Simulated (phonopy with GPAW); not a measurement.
# Cl₂: zone-centre modes as displacements

Cl₂, orthorhombic, space group Cmce (No. 64). Drawn are two of the zone-centre modes. The arrows give direction and relative size of each atom's displacement. Modes computed with LDA in GPAW and phonopy by finite displacements in a 1 × 1 × 1 supercell.

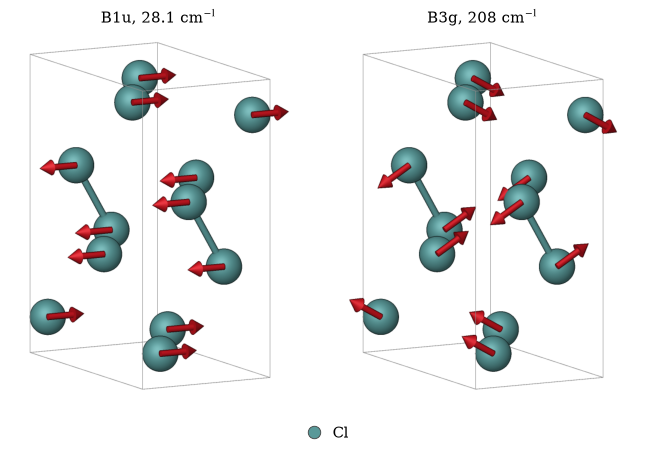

The B1u mode at 28.1 cm⁻¹. The B3g mode at 208 cm⁻¹.

Run time: 40 s on 2 MPI ranks of Intel Xeon 6975P-C (Granite Rapids), shared host (GPAW, forces on displaced supercells, LDA, Cl, 4 atoms, k-mesh 6×6×4, supercell 1×1×1).
